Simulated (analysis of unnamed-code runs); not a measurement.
# A hopping polaron: hole on V in VClO

In VClO (Pmmn) one electron was removed, and the hole traps itself on a V atom with the lattice distorted round it. The picture follows the energy (PBEsol+U, 48 atoms) while all atoms move in a straight line from the structure with the hole on one atom to that with it on another, 3.3 Å away, keeping the lowest state found at each point.

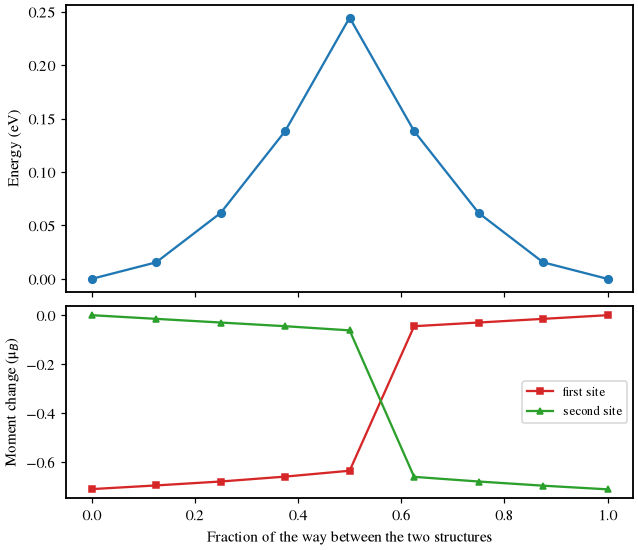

The energy rises to about 0.24 eV, where the state with the hole on the first atom crosses that with it on the second, 0.50 of the way along, and both ends are alike. At the start the hole sits on the first V atom, whose moment differs from that in the host by −0.71 μB; at the end it sits on the second. The straight line between the structures isn't the lowest path, and only a few of its points were run, so this is a rough figure for the barrier. Both the trapping and the barrier depend on the U that was chosen.

Values given without a source come from calculations.

Measured cost of this study's runs, whether or not they are used above (PBEsol+U, spin-polarised, VClO, cutoff 420 eV), all on 8 threads of Arm Neoverse V1, shared host:

| run | atoms | charge | k-mesh | runs | wall time |
| --- | --- | --- | --- | --- | --- |
| cell relaxation | 6 | 0 | 8×7×4 | 1 | 53 s |
| relaxation of atoms | 48 | 0 | 1×1×1 | 1 | 45 s |
| relaxation of atoms | 48 | +1 | 1×1×1 | 2 | 69 to 72 s each |
| SCF, from a saved state | 48 | +1 | 1×1×1 | 10 | 13 to 16 s each |
| SCF | 48 | +1 | 1×1×1 | 1 | 46 s |

Each time is that of one step. Some steps read the files of earlier runs, which need not all be listed here.
